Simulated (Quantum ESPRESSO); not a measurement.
# Atomic motion in the optical modes of ZnS

Wurtzite-2H (ZnS), hexagonal, space group P6₃mc (No. 186). The arrows show how the atoms move in two of the vibrations at the zone centre; half a period later all arrows turn round. Modes computed with PBE in Quantum ESPRESSO, at the computed lattice constants.

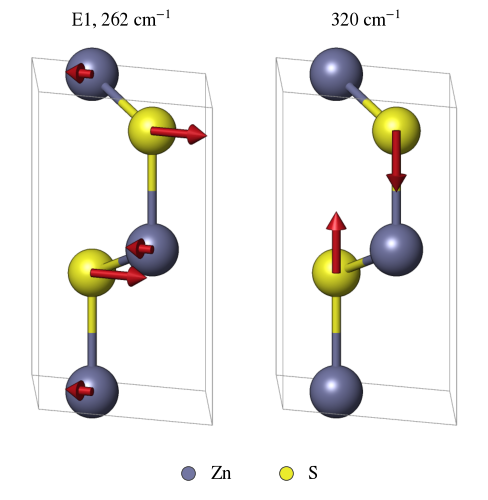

- The E1 mode at 262 cm⁻¹ is twofold, so the motion can also point elsewhere; in it S has 67 % of the kinetic energy. It absorbs infrared light.
- The mode at 320 cm⁻¹: S has 97 % of the kinetic energy. It absorbs no infrared light.
- For polar vibrations these are the transverse frequencies; the longitudinal partner, which the crystal's own electric field lifts, lies higher.

Measured cost of this study's runs, whether or not they are used above (PBE, ZnS, 4 atoms, k-mesh 6×6×4, cutoff 84 Ry), on shared hosts:

| program | run | hardware | wall time |
| --- | --- | --- | --- |
| Quantum ESPRESSO's pw.x | SCF | 4 MPI ranks of Arm Neoverse V1 | 28 s |
| Quantum ESPRESSO's ph.x | phonons by linear response | 4 MPI ranks of Arm Neoverse V1 | 26 min |
| Quantum ESPRESSO's dynmat.x | zone-centre modes, IR and Raman | 1 thread of Arm Neoverse V1 | 0.47 s |

Each time is that of one step. Some steps read the files of earlier runs, which need not all be listed here.

[This study's Quantum ESPRESSO runs used version 7.5.]
